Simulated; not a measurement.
# ε₂ of NaCl: PBE, r²SCAN and PBEsol compared

NaCl, cubic, space group Fm3̄m (No. 225); a = 5.620 Å. The same cell was run with PBE, r²SCAN and PBEsol on 10 × 10 × 10 k-points with the bands interpolated in between, for independent particles. The plot shows ε₂.

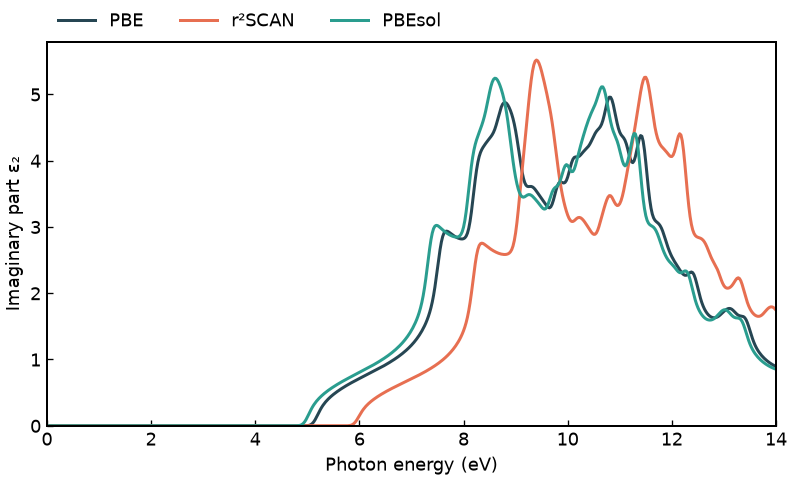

```
functional  smallest vertical gap (eV)    ε∞
       PBE                        5.15  2.76
    r²SCAN                        5.94  2.58
    PBEsol                        4.98  2.82
```

r²SCAN opens the widest vertical gap, 5.94 eV, 0.96 eV more than PBEsol, and has the lowest ε∞. Moved up by 0.90 eV, the curve of PBEsol stays within 12 % of the tallest peak from that of r²SCAN. The attraction between electron and hole is left out; with a gap this wide it binds excitons that shape the first part of a measured spectrum. Local fields are left out. All of these functionals as a rule give too small a gap.

Unless a measurement is named, the values are calculated.

Run times and hardware (SCF, optical response and bands, NaCl, 2 atoms, k-mesh 7×7×7, dense mesh 10×10×10), all on 4 threads of Arm Neoverse N1, shared host:

| level | cutoff | wall time |
| --- | --- | --- |
| PBEsol | 420 eV | 7.1 s |
| r2SCAN | 500 eV | 13 s |
| PBE | 420 eV | 7.2 s |
